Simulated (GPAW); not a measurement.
# Collinear magnetic orders of Gd2BiO2 with GPAW

Does Gd2BiO2 prefer parallel or opposed moments, or none?

Main program and level: GPAW 26.7.0; PBE with U = 6 eV on Gd f; plane waves with GPAW's PAW setups, scalar-relativistic.

## Step 1: The structure

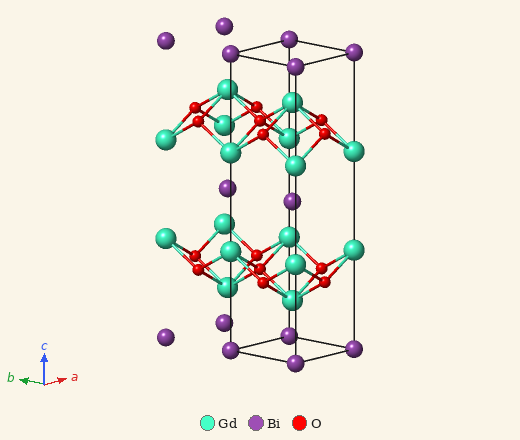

Start, viewed from a free direction; gadolinium teal, bismuth purple, oxygen red. 1×2×1 cells are drawn. This picture shows the conventional cell, with its axes. Some periodic images of atoms are drawn too.

The cell comes from a database of computed structures and need not be the stable phase.

## Step 2: Start 1: ferro ++

The parallel start comes first: it fits the smallest cell, keeps the most symmetry and shows whether parallel moments form. A Hubbard U of customary size acts on the open shell; it was not fitted to this crystal.

order1.py reads:

```python
import json
import numpy as np
from ase import Atoms
from ase.parallel import paropen, parprint
from gpaw import GPAW

atoms = Atoms(['Gd', 'Gd', 'Bi', 'O', 'O'],
    cell=[[-1.95599604, 1.95599604, 6.81515531],
         [1.95599604, -1.95599604, 6.81515531],
         [1.95599604, 1.95599604, -6.81515531]],
    scaled_positions=[[0.66636983, 0.66636983, 0.0],
         [0.33363017, 0.33363017, 0.0],
         [0.0, 0.0, 0.0],
         [0.75, 0.25, 0.5],
         [0.25, 0.75, 0.5]],
    pbc=True,
    magmoms=[7.0, 7.0, 0.0, 0.0, 0.0])
atoms.calc = GPAW(mode={'name': 'pw', 'ecut': 700},
    xc='PBE',
    kpts={'size': (8, 8, 8), 'gamma': True},
    occupations={'name': 'fermi-dirac', 'width': 0.05},
    convergence={'density': 1e-05, 'energy': 1e-05},
    maxiter=200,
    setups={'Gd': ':f,6.0'},
    symmetry={'tolerance': 1e-4},
    txt='order1.txt')
e = atoms.get_potential_energy(force_consistent=True)
res = {'free_energy': e, 'energy_sigma0': atoms.get_potential_energy(), 'fermi_energy': atoms.calc.get_fermi_level()}
res['moments'] = atoms.get_magnetic_moments().tolist()
res['total'] = atoms.get_magnetic_moment()
parprint('site moments (muB):', np.round(res['moments'], 3))
parprint(f"total moment: {res['total']:.3f} muB")
parprint(f'free energy: {e:.6f} eV')
atoms.calc.write('order1.gpw')
with paropen('results.json', 'w') as f:
    json.dump(res, f)
```

The run is started by

```bash
$ OMP_NUM_THREADS=1 mpirun -n 4 gpaw python order1.py > order1.log
```

Output:

```text
UserWarning: The angles between your unit-cell vectors are 149.2, 149.2 and 44.2 degrees.  Results may be wrong!  Please Niggli-reduce your unit-cell so that the angles are closer to 90 degrees:

  from ase.build import niggli_reduce
  niggli_reduce(atoms)

UserWarning: The angles between your unit-cell vectors are 149.2, 149.2 and 44.2 degrees.  Results may be wrong!  Please Niggli-reduce your unit-cell so that the angles are closer to 90 degrees:

  from ase.build import niggli_reduce
  niggli_reduce(atoms)

UserWarning: The angles between your unit-cell vectors are 149.2, 149.2 and 44.2 degrees.  Results may be wrong!  Please Niggli-reduce your unit-cell so that the angles are closer to 90 degrees:

  from ase.build import niggli_reduce
  niggli_reduce(atoms)

UserWarning: The angles between your unit-cell vectors are 149.2, 149.2 and 44.2 degrees.  Results may be wrong!  Please Niggli-reduce your unit-cell so that the angles are closer to 90 degrees:

  from ase.build import niggli_reduce
  niggli_reduce(atoms)

site moments (muB): [ 6.923  6.923 -0.017 -0.025 -0.025]
total moment: 14.016 muB
free energy: -55.423110 eV

--- order1.txt ---
Input parameters:
  mode=PW(ecut=700),
  convergence={'density': 1e-05, 'energy': 1e-05},
  kpts=MonkhorstPack(size=(8, 8, 8), gamma=True),
  maxiter=200,
  occupations=Occupations(name='fermi-dirac', width=0.05),
  setups={'Gd': ':f,6.0'},
  symmetry=Symmetry(tolerance=0.0001),
  xc=XC(name='PBE')

Diagonalizing LCAO Hamiltonian
Converting LCAO to pw mode

       Gd

       GdO
            O

       Bi

Atoms  # Å, Bohr magnetons
|   | symbol |         x |         y |        z |    initial magnetic moments |
|---|--------|-----------|-----------|----------|-----------------------------|
| 0 |     Gd |  0.000000 | -0.000000 | 9.082828 | ( 0.0000,  0.0000,  7.0000) |
| 1 |     Gd | -0.000000 |  0.000000 | 4.547483 | ( 0.0000,  0.0000,  7.0000) |
| 2 |     Bi |  0.000000 |  0.000000 | 0.000000 | ( 0.0000,  0.0000,  0.0000) |
| 3 |      O |  0.000000 |  1.955996 | 3.407578 | ( 0.0000,  0.0000,  0.0000) |
| 4 |      O |  1.955996 |  0.000000 | 3.407578 | ( 0.0000,  0.0000,  0.0000) |

Unit cell  # Å
| periodic |         x |         y |         z |  lengths |     angles |
|----------|-----------|-----------|-----------|----------|------------|
|      yes | -1.955996 |  1.955996 |  6.815155 | 7.355147 | 149.154881 |
|      yes |  1.955996 | -1.955996 |  6.815155 | 7.355147 | 149.154881 |
|      yes |  1.955996 |  1.955996 | -6.815155 | 7.355147 |  44.183378 |

Number of symmetries: 16

BZ-sampling:
  Number of BZ points: 512
  Number of IBZ points: 59

  Monkhorst-Pack size: [8, 8, 8]
  Monkhorst-Pack shift: [0.0625, 0.0625, 0.0625]

K-points  # in reciprocal-cell coordinates
|     |                                coordinates |     weight |
|-----|--------------------------------------------|------------|
|   0 | (  0.00000000,   0.00000000,   0.00000000) | 0.00195312 |
|   1 | (  0.12500000,  -0.12500000,   0.00000000) | 0.00781250 |
|   2 | (  0.12500000,  -0.12500000,   0.12500000) | 0.00781250 |
|   3 | (  0.12500000,   0.00000000,   0.00000000) | 0.01562500 |
|   4 | (  0.12500000,   0.12500000,  -0.12500000) | 0.00390625 |
|   5 | (  0.25000000,  -0.25000000,   0.00000000) | 0.00781250 |
|   6 | (  0.25000000,  -0.25000000,   0.12500000) | 0.01562500 |
|   7 | (  0.25000000,  -0.25000000,   0.25000000) | 0.00781250 |
|   8 | (  0.25000000,  -0.12500000,   0.00000000) | 0.03125000 |
|   9 | (  0.25000000,  -0.12500000,   0.12500000) | 0.01562500 |
| ... |                                            |            |
|  58 | (  0.50000000,   0.50000000,   0.50000000) | 0.00195312 |

Plane wave coefficients: 4418
Cutoff: 700.0 eV

Spin-components: 2 (collinear spins)
Bands:           51
Projectors:      32
Spin-degeneracy: 1
Datatype:        complex128

Parallelization:
  kpt:    4
  domain: 1
  band:   1

Density:
  Valence electrons: 63.0
  Components: 2
  Grid points: [45 45 45]
  Charge: 0.0  # |e|

Potential:
  Grid points: [45 45 45]

species:
  Gd:
    name:    Gadolinium
    Z:       64.0
    valence: 18
    core:    46
    charge:  0.0  # [|e|]
    Hubbard: {U: 6.0,  # eV
              l: 3,
              scale: True}
    compensation charges:
      type: gauss
      rc: 0.35  # [Å]
      lmax: 2
    cutoffs:
      filter: 1.17  # [Å]
      core: 1.83  # [Å]
    projectors
    | kind |    occ | energy [eV] | rcut [Å] |
    |------|--------|-------------|----------|
    |   5s |  2.000 |     -49.740 |    1.164 |
    |   6s |  2.000 |      -4.126 |    1.164 |
    |   5p |  6.000 |     -27.264 |    1.164 |
    |   6p |  0.000 |      -1.333 |    1.164 |
    |   5d |  1.000 |      -2.532 |    1.164 |
    |   4f |  7.000 |      -8.689 |    1.164 |
    |    d |        |      24.679 |    1.164 |
    |    f |        |      18.522 |    1.164 |

    Using partial waves for Gd as LCAO basis

  Bi:
    name:    Bismuth
    Z:       83.0
    valence: 15
    core:    68
    charge:  0.0  # [|e|]
    compensation charges:
      type: gauss
      rc: 0.38  # [Å]
      lmax: 2
    cutoffs:
      filter: 2.23  # [Å]
      core: 2.33  # [Å]
    projectors
    | kind |    occ | energy [eV] | rcut [Å] |
    |------|--------|-------------|----------|
    |   6s |  2.000 |     -14.385 |    1.286 |
    |   6p |  3.000 |      -4.580 |    1.275 |
    |   5d | 10.000 |     -27.119 |    1.349 |
    |    s |        |      12.827 |    1.286 |
    |    p |        |      22.631 |    1.275 |
    |    d |        |       0.093 |    1.349 |

    Using partial waves for Bi as LCAO basis

  O:
    name:    Oxygen
    Z:       8.0
    valence: 6
    core:    2
    charge:  0.0  # [|e|]
    compensation charges:
      type: gauss
      rc: 0.21  # [Å]
      lmax: 2
    cutoffs:
      filter: 1.17  # [Å]
      core: 0.83  # [Å]
    projectors
    | kind |    occ | energy [eV] | rcut [Å] |
    |------|--------|-------------|----------|
    |   2s |  2.000 |     -23.961 |    0.688 |
    |   2p |  4.000 |      -9.029 |    0.598 |
    |    s |        |       3.251 |    0.688 |
    |    p |        |      18.182 |    0.598 |
    |    d |        |       0.000 |    0.619 |

    Using partial waves for O as LCAO basis

Reference energy: -1202333.235405  # eV

eigensolver:
  PPCG
  Converge bands: occupied
  niter=2

density mixing:
  MSR1-Mixer
  Pratt-step length: 0.05
  Maximum mixing coefficient: 0.75
  Old densities: 10
  SVD Regularization: 0.005
  Good broyden scale: 1.0
  Trust region scale: 1.0
  Backstep threshold: 4.0
  History deletion threshold: 6.0
  Fourier metric: weight=20.0, sigma=0.015

occupation numbers:
  Fermi-Dirac:
    width: 0.0500  # eV

poisson solver:
  ecut: 5600.0  # eV

xc functional:
  name: PBE with 2 nearest neighbor stencil

convergence criteria:
- Maximum integral of absolute [dens]ity change: 1e-05 electrons / valence electron
- Maximum [total energy] change in last 3 cyles: 1e-05 eV / valence electron
- Maximum integral of absolute [eigenst]ate change: 4e-08 eV^2 / valence electron
maximum number of iterations: 200

SCF iterations
|iter     |      energy | eigst |  dens |  magmom |
|---------|-------------|-------|-------|---------|
|iter:   1|       0s |  -69.530377 | +0.63 |       | +13.9927|
|iter:   2|      28s |  -64.796181 | -0.62 | -0.93 | +13.9678|
|iter:   3|      56s |  -57.232202 | -0.02 | -1.01 | +14.1129|
|iter:   4|      84s |  -56.028367 | -0.84 | -1.21 | +14.1647|
|iter:   5|     112s |  -55.391607 | -0.89 | -1.32 | +14.1583|
|iter:   6|     141s |  -55.417809 | -2.25 | -1.75 | +14.0992|
|iter:   7|     169s |  -55.419297 | -3.19 | -1.98 | +14.0249|
|iter:   8|     197s |  -55.417779 | -3.55 | -2.48 | +14.0055|
|iter:   9|     225s |  -55.417801 | -4.59 | -3.15 | +14.0113|
|iter:  10|     253s |  -55.417817c| -5.44 | -3.55 | +14.0150|
|iter:  11|     281s |  -55.417818c| -6.50 | -4.17 | +14.0158|
|iter:  12|     300s |  -55.417817c| -7.50c| -4.80 | +14.0158|
|iter:  13|     314s |  -55.417817c| -7.80c| -5.12c| +14.0157|

Converged in 13 steps
Energy contributions relative to reference atoms: (reference = -1202333.235405)

Energy contributions:
  Kinetic:         125.943491
  Coulomb:        -117.938590
  Zero:             -2.375854
  External:          0.000000
  Xc:              -61.041573
  Entropy:          -0.010585
  Spinorbit:         0.000000
  ----------------------------
  Free energy:     -55.423110
  Extrapolated:    -55.417817

dipole moment: (-29.426753, -29.426753, 49.600403)  # |e|*Ang

Total magnetic moment: (0.000000, 0.000000, 14.015705)

Local magnetic moments
|        x |        y |         z |
|----------|----------|-----------|
| 0.000000 | 0.000000 |  6.923067 |  # Gd   0
| 0.000000 | 0.000000 |  6.923067 |  # Gd   1
| 0.000000 | 0.000000 | -0.016840 |  # Bi   2
| 0.000000 | 0.000000 | -0.025408 |  # O    3
| 0.000000 | 0.000000 | -0.025408 |  # O    4

Fermi level: 8.659
Eigenvalues  # (at kpt = [0.000, 0.000, 0.000])
| band index |      eig [eV] | occ [0-1] |      eig [eV] | occ [0-1] |
|------------|---------------|-----------|---------------|-----------|
|          0 |       -36.538 |     1.000 |       -33.437 |     1.000 |
|        ... |               |           |               |           |
|         22 |         1.158 |     1.000 |         7.333 |     1.000 |
|         23 |         1.199 |     1.000 |         9.488 |     0.000 |
|         24 |         1.199 |     1.000 |         9.488 |     0.000 |
|         25 |         1.201 |     1.000 |        10.721 |     0.000 |
|         26 |         1.201 |     1.000 |        11.204 |     0.000 |
|         27 |         1.201 |     1.000 |        11.583 |     0.000 |
|         28 |         1.222 |     1.000 |        11.790 |     0.000 |
|         29 |         1.267 |     1.000 |        11.947 |     0.000 |
|         30 |         2.671 |     1.000 |        12.344 |     0.000 |
|         31 |         3.315 |     1.000 |        12.344 |     0.000 |
|         32 |         3.315 |     1.000 |        12.434 |     0.000 |
|         33 |         3.584 |     1.000 |        12.461 |     0.000 |
|         34 |         5.437 |     1.000 |        12.461 |     0.000 |
|         35 |         5.438 |     1.000 |        12.461 |     0.000 |
|         36 |         7.352 |     1.000 |        12.464 |     0.000 |
|         37 |         9.460 |     0.000 |        12.464 |     0.000 |
|        ... |               |           |               |           |
|         50 |        15.133 |     0.000 |        16.101 |     0.000 |

No gap
No difference between direct/indirect transitions
```

Wall time 6 min (4 MPI ranks of Arm Neoverse V1, shared host); peak memory 2.4 GiB.

The program warns that the cell vectors are strongly skewed. A reduced cell would be the safer input.

Spin moment in the augmentation sphere by atom:

```tsv
atom	spin moment in the augmentation sphere (μB)
Gd1	6.92
Gd2	6.92
Bi3	-0.02
O4	-0.03
O5	-0.03
```

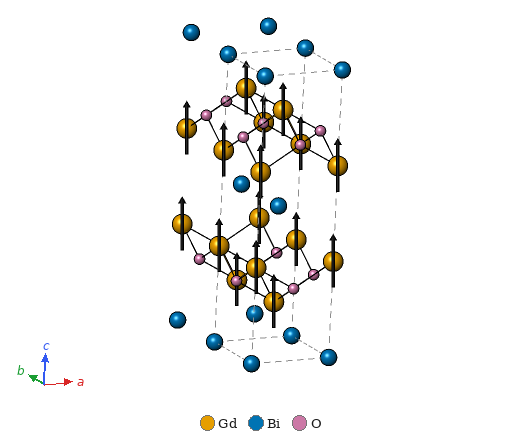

Spin moment in the augmentation sphere as arrows, the longest 6.92 μB. Up and down stand for the sign. Arrows give size and sign along the axis of quantisation, drawn up and down the page. 1×2×1 conventional cells are drawn. Some periodic images of atoms are drawn too.

Numbers from this step:

```yaml
magnetization: 14.02 μB
final_state: ferromagnetic
```

After 13 cycles the largest moment stands at 6.92 μB.

(Part 1 of 2 ends here.)

[Logs and program files are shortened in this print: banners, set-up blocks, solver, clock and traceback lines can be left out without a mark of their own.]

[Logs are printed without paths, hosts, clocks, repeated set-up lines and the standing remarks that a program may print on its own settings, such as how far it seeks lower states.]

[Hosts, paths, dates, database ids (printed as entryN), source tags and the programs' standing remarks are cut or masked in the printed files.]

[Where a cell is said to come from a database of computed structures, the database is the Materials Project.]
